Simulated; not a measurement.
# Neighbours in Al₂HgS₄, shell by shell

Al₂HgS₄ (space group I4̄, No. 82); a = 5.508 Å and c = 10.206 Å. Cell and atoms were relaxed with PBEsol.

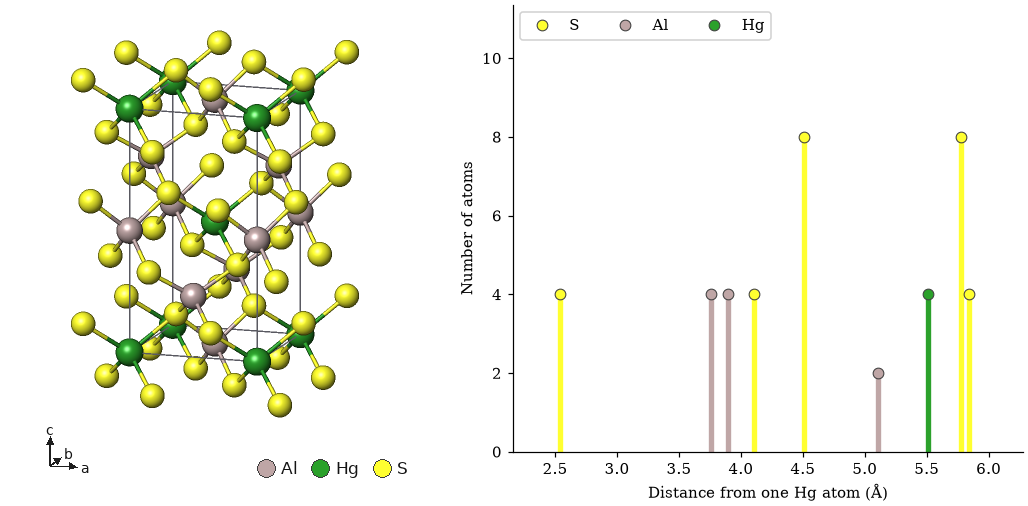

Counting outward from one Hg, the atoms come in shells: 4 S at 2.54 Å, 4 Al at 3.75 Å, 4 Al at 3.89 Å and 4 S at 4.11 Å. A pair distribution function has its peaks at these distances, each broadened by the atoms' motion. The nearest other Hg atoms lie 5.51 Å away, 2.17 times as far as the first shell.

```
distance (Å)  element  atoms
       2.538        S      4
       3.754       Al      4
       3.895       Al      4
       4.107        S      4
       4.506        S      8
       5.103       Al      2
       5.508       Hg      4
       5.775        S      8
       5.845        S      4
```

The structure is taken as given: this run doesn't tell whether it is the form that the compound takes at room conditions.

Run time: 22 s on 4 threads of Arm Neoverse V1, shared host (cell relaxation, PBEsol, Al2HgS4, 7 atoms, k-mesh 7×7×7, cutoff 420 eV).
